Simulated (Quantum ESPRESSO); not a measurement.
# Counting the atoms in a cell of YIr₂Si₂

YIr₂Si₂ (space group I4/mmm, No. 139); a = 4.008 Å and c = 9.829 Å. Cell and atoms were relaxed with PBEsol with D3(BJ) dispersion in Quantum ESPRESSO.

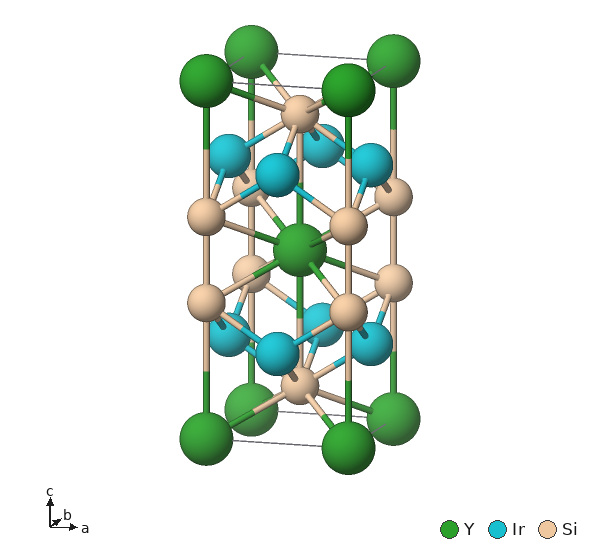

The picture shows more atoms than one cell owns: a corner is shared by eight cells, an edge by four and a face by two. That gives:

| element | place | drawn | share of each | atoms |
| --- | --- | --- | --- | --- |
| Y | at a corner | 8 | 1/8 | 1 |
| Y | inside | 1 | 1 | 1 |
| Ir | on a face | 8 | 1/2 | 4 |
| Si | on an edge | 8 | 1/4 | 2 |
| Si | inside | 2 | 1 | 2 |

So the cell holds 2 Y, 4 Ir and 4 Si, which is two formula units of YIr₂Si₂.

Its volume is 157.89 Å³ and the atoms in it weigh 1059.02 u, so the density is 1059.02 × 1.6605 / 157.89 = 11.14 g/cm³.

Measured cost: 4.2 min on 4 MPI ranks of Intel Xeon Platinum 8559C (Emerald Rapids), shared host (Quantum ESPRESSO's pw.x, cell relaxation, PBEsol+D3(BJ), YSi2Ir2, 5 atoms, k-mesh 8×8×8, cutoff 612.3 eV).

[This study's Quantum ESPRESSO runs used version 7.5.]
